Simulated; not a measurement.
## Mg (P6_3/mmc, 2 atoms in the cell): stress along the axis against strain, fitted and tested on a withheld row

System: Mg (P6_3/mmc, 2 atoms in the cell), 2 Mg in the cell. From the study “Mg (P6_3/mmc, 2 atoms in the cell): modes against uniaxial strain along c”.

Method: DFT PBEsol, scalar-relativistic, plane waves, PAW; PAW set soft_1. Settings shared by all rows: cutoff 420 eV, 15×15×8 k-mesh. The PAW files were made for PBE; the program adapts parts of them to the functional of the run, but their partial waves stay those of PBE, an approximation that was not tested in this session. Only the zone centre was solved, so an instability at another wavevector cannot show here.

Stress is positive in compression; energies are extrapolated to zero smearing, and E0 is that at rest; the edges not held and the atoms are relaxed in each cell; all runs use 15×15×8 k points and Methfessel-Paxton smearing of 0.2 eV.

Computed values, one withheld:

```tsv
strain (%)	stress along the axis (GPa)
-4	3.445
-3	2.540
-2	1.592
-1	0.727
0	0.004
1	?
2	-1.195
3	-1.641
4	-1.999
```

Choose a law, fit it, and give the withheld stress along the axis (strain = 1 %).

**Law.** Hooke's law makes the stress proportional to the strain at first, and higher-order elasticity bends the line, so a cubic is fitted; stress is positive in compression. In symbols, σ = c0 + c1 x + c2 x² + c3 x³, x in %, with stress along the axis in GPa.

**Fit.** Least squares on 8 rows gives c0 = 0.009659, c1 = -0.70421, c2 = 0.045643 and c3 = 0.0013911.

```tsv
strain (%)	computed	fit	computed − fit
-4	3.445	3.4678	-0.0228
-3	2.540	2.4955	0.0445
-2	1.592	1.5895	0.0025
-1	0.727	0.7581	-0.0311
0	0.004	0.0097	-0.0057
2	-1.195	-1.2051	0.0101
3	-1.641	-1.6546	0.0136
4	-1.999	-1.9879	-0.0111
```

The slope at zero strain gives a Young’s modulus of −100 c1 = 70.4 GPa along c.

**Prediction.** At strain = 1 % the law predicts -0.6475 GPa. The computed value is -0.640 GPa, 0.0075 above the prediction. The row lies between fitted rows, so this is an interpolation. The miss is smaller than the rms residual of the fit, 0.0221.

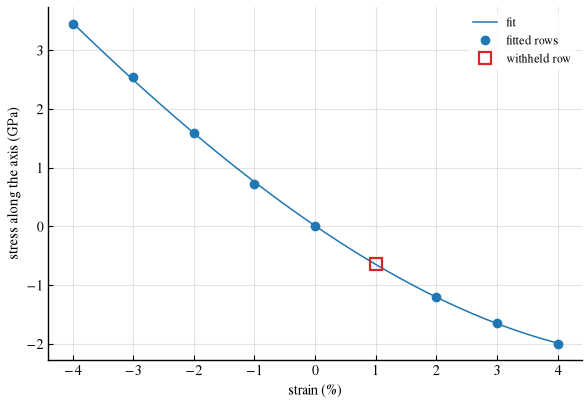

The rows, the fitted law and the withheld row.

Measured cost of this study's runs, whether or not they are used above (PBEsol, Mg, 2 atoms, k-mesh 15×15×8, cutoff 420 eV), all on 4 threads of Intel Xeon Platinum 8488C (Sapphire Rapids), shared host:

| run | runs | wall time |
| --- | --- | --- |
| cell relaxation | 10 | 3.3 to 8.1 s each |
| DFPT phonons | 9 | 8.8 to 11 s each |

[Logs are printed without paths, hosts, clocks, repeated set-up lines and the standing remarks that a program may print on its own settings, such as how far it seeks lower states.]

[Hosts, paths, dates, database ids (printed as entryN), source tags and the programs' standing remarks are cut or masked in the printed files.]
